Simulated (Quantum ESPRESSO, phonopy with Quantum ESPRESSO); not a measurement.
## KBr: vibrational entropy S against temperature, fitted and tested on a withheld row

System: KBr, 1 K and 1 Br in the cell, space group Pm-3m. Cell as run: a = 3.833, b = 3.833, c = 3.833 Å, angles 90.0, 90.0, 90.0°, 2 atoms.

Method: DFT LDA, scalar-relativistic, plane waves, JTH PAW pseudopotentials (Quantum ESPRESSO 7.5). Settings shared by all rows: cutoff 40 Ry, 6×6×6 k-mesh, fixed occupations, 2×2×2 q-mesh, acoustic sum rule “crystal”, DOS mesh 12×12×12. These are harmonic frequencies at zero temperature: anharmonic shifts and linewidths and thermal expansion are left out. The q mesh stands for a supercell only 7.7 Å across, so branches between the solved wavevectors are rough. The structure comes from a database and need not be the phase that is stable at ambient conditions.

Harmonic thermodynamic functions per atom, summed over the density of states scaled to three modes an atom; melting is ignored.

Computed values, one withheld:

```csv
temperature (K),vibrational entropy S (J/mol-atom/K)
0,0.00
50,8.34
100,20.97
200,36.84
300,46.67
400,53.75
500,?
600,63.79
700,67.62
800,70.94
900,73.87
1000,76.50
```

**Question.** What vibrational entropy S should the row at temperature = 500 K hold? Fit a suitable law to the other rows.

**Law.** At high temperature the harmonic entropy is S = 3R [ln(T/θ₀) + 1] + b/T², with kθ₀ the geometric mean of ħω, so S − 3R ln T is a straight line in 1/T² (3R = 24.943 J/(mol K), T in K). Only rows from 300 K up are used. In symbols, S − 3R ln T = c0 + c1 (10⁴/T²), with vibrational entropy S in J/mol-atom/K.

**Fit.** Least squares on 7 rows: the means are 0.0371096 for 10⁴/T² and -95.7516 for S − 3R ln T; the sums about the means are Sxx = 0.00829651 and Sxy = 0.0169109. So c1 = Sxy/Sxx = 2.0383 and c0 = -95.7516 − c1 × 0.0371096 = -95.8273.

```csv
temperature (K),10⁴/T²,S − 3R ln T,computed,fit,computed − fit
300,0.11111,-95.6017,46.67,46.671,-0.001
400,0.0625,-95.6975,53.75,53.748,0.002
600,0.027778,-95.7712,63.79,63.790,0.000
700,0.020408,-95.7862,67.62,67.621,-0.001
800,0.015625,-95.7969,70.94,70.941,-0.001
900,0.012346,-95.8049,73.87,73.873,-0.003
1000,0.01,-95.8029,76.50,76.496,0.004
```

The intercept is 3R (1 − ln θ₀), so θ₀ = exp(1 − c0/3R) = 127 K, or 88.1 cm⁻¹.

**Prediction.** At temperature = 500 K, 10⁴/T² = 0.04, the fit gives S − 3R ln T = -95.7458, so the law predicts 59.268 J/mol-atom/K. The computed value is 59.27 J/mol-atom/K, within one unit of its last digit of the prediction. The row lies between fitted rows, so this is an interpolation.

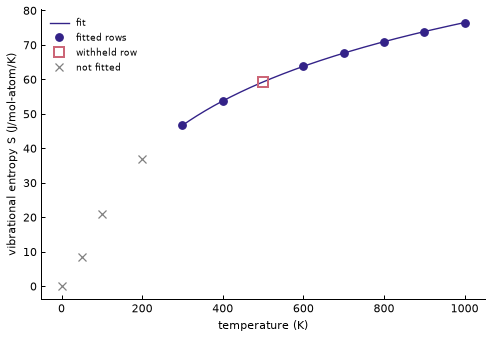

The rows, the fitted law and the withheld row.

Wall times in the study that this comes from, which may hold more runs than are used here (LDA, KBr, 2 atoms, k-mesh 6×6×6, cutoff 40 Ry), on shared hosts:

| program | run | q-mesh | hardware | wall time |
| --- | --- | --- | --- | --- |
| Quantum ESPRESSO's pw.x | SCF | – | 4 MPI ranks of AMD EPYC 9R45 (Zen 5) | 2.6 s |
| Quantum ESPRESSO's ph.x | phonons by linear response | 2×2×2 | 4 MPI ranks of AMD EPYC 9R45 (Zen 5) | 51 s |
| Quantum ESPRESSO's matdyn.x | phonon density of states | 2×2×2 | 1 thread of AMD EPYC 9R45 (Zen 5) | 1.1 s |

Each time is that of one step. Some steps read the files of earlier runs, which need not all be listed here.

[Host names and launcher messages were left out of these logs when they were recorded.]

[Logs are printed without paths, hosts, clocks, repeated set-up lines and the standing remarks that a program may print on its own settings, such as how far it seeks lower states.]

[Hosts, paths, dates, database ids (printed as entryN), source tags and the programs' standing remarks are cut or masked in the printed files.]
